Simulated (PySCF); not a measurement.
**C2H6O (dimethyl ether): B3LYP/6-31G(d) (spherical functions)**

What is the vertical ionisation energy of C2H6O (dimethyl ether) at B3LYP/6-31G* (spherical functions)? The job is set up through a Python script.

The calculation is run with PySCF 2.14.0.

**The experiment to reproduce.**

From NIST CCCBDB, for the gas: dipole moment 1.3 D.

The runs below are set against these values where they give the same quantity.

**1. The structure to begin with**

C2H6O has 9 atoms, charge 0, and is taken as a singlet. As SMILES, `COC`. The coordinates come from a PBE0-D4/def2-TZVP relaxation.

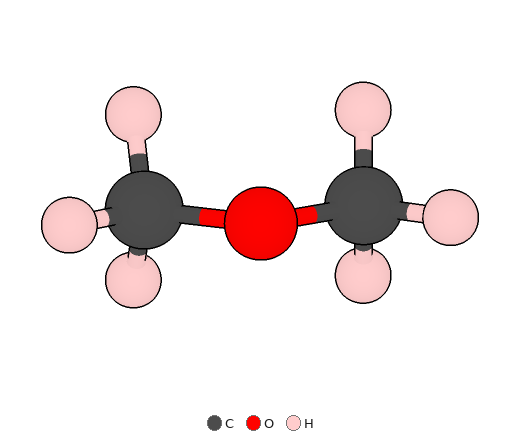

Viewed from a chosen angle; carbon dark grey, oxygen red, hydrogen pink.

**2. A single-point energy at B3LYP/6-31G(d) (spherical functions)**

Input file job.py:

```python
# COC
from pyscf import gto, dft

mol = gto.M(
    atom='''
C     -0.780816     1.649107    -1.219497
O      1.064634    -0.241564    -1.126239
C      0.905273    -1.677340     1.087840
H     -2.697868     0.848487    -1.168210
H     -0.535038     2.677969    -2.987638
H     -0.591352     2.980268     0.365057
H     -0.932561    -2.634278     1.247049
H      2.394132    -3.100039     1.020622
H      1.173596    -0.502629     2.780997
''',
    max_memory=1860,
    charge=0,
    basis='6-31g*',
    unit='bohr',
    verbose=3,
)

myscf = dft.RKS(mol)
myscf.xc = 'b3lyp'
myscf.conv_tol = 1e-10
myscf.grids.level = 4
myscf.kernel()
if not myscf.converged:
    myscf = myscf.newton().run(myscf.mo_coeff, myscf.mo_occ)

energy = myscf.e_tot
print('E(%s) = %.9f' % ('B3LYP', energy))
```

Run with:

```bash
OMP_NUM_THREADS=1 python job.py
```

Log:

```text
converged SCF energy = -155.022244969772
E(B3LYP) = -155.022244970
```

It took 5.7 s on 1 thread of Arm Neoverse V2, shared host; peak memory 0.29 GiB.

**3. The doublet cation, same level**

Input file start.xyz:

```xyz
9
C2H6O
C     -0.413190     0.872670    -0.645330
O      0.563380    -0.127830    -0.595980
C      0.479050    -0.887610     0.575660
H     -1.427650     0.449000    -0.618190
H     -0.283130     1.417120    -1.580990
H     -0.312930     1.577090     0.193180
H     -0.493490    -1.394000     0.659910
H      1.266920    -1.640470     0.540090
H      0.621040    -0.265980     1.471640
```

Input file input.py:

```python
from pyscf import gto, dft

mol = gto.M(
    atom='start.xyz',
    max_memory=1860,
    verbose=3,
    charge=1,
    basis='6-31g*',
    spin=1,
)

ks = dft.UKS(mol, xc='b3lyp')
ks.conv_tol = 1e-10
ks.grids.level = 4
ks.kernel()
if not ks.converged:
    ks = ks.newton().run(ks.mo_coeff, ks.mo_occ)

etot = ks.e_tot
print('E = %.10f Eh' % etot)
```

Run with:

```bash
OMP_NUM_THREADS=1 python input.py
```

Log:

```text
WARN: HOMO -0.336244185038184 >= LUMO -0.336244185038185

converged SCF energy = -154.66250574797  <S^2> = 0.75377041  2S+1 = 2.0037669
E = -154.6625057480 Eh
```

Wall time 11 s (1 thread of Arm Neoverse V2, shared host); peak memory 0.3 GiB.

**4. Summary of results**

Level: B3LYP/6-31G* (spherical functions).

| quantity | value |
| --- | --- |
| singlet C2H6O: total energy | -155.02224 Eh |
| singlet C2H6O: dipole moment | 1.24 D |
| singlet C2H6O: HOMO energy | -6.84 eV |
| singlet C2H6O: LUMO energy | 2.54 eV |
| singlet C2H6O: HOMO–LUMO gap | 9.38 eV |
| doublet cation: total energy | -154.66251 Eh |
| doublet cation: HOMO energy (highest over α and β) | -16.68 eV |
| doublet cation: LUMO energy (lowest over α and β) | -12.72 eV |
| doublet cation: ⟨S²⟩ | 0.754 |
| vertical ionisation energy (to the doublet cation) | 9.789 eV |

**Reading.** Removing an electron at fixed nuclei costs 9.79 eV (944 kJ/mol). The negative HOMO energy of the first species, 6.84 eV, lies 2.95 eV below that difference. Mulliken charges (singlet C2H6O) run from -0.44 on O2 to +0.16 on H5; they depend strongly on the basis. At B3LYP/6-31G*: Experiment gives 1.30 D for the dipole moment (NIST CCCBDB), so the computed value is 0.06 D (5 %) too low. Mulliken charges (doublet cation) run from -0.31 on C1 to +0.29 on H4; they depend strongly on the basis.
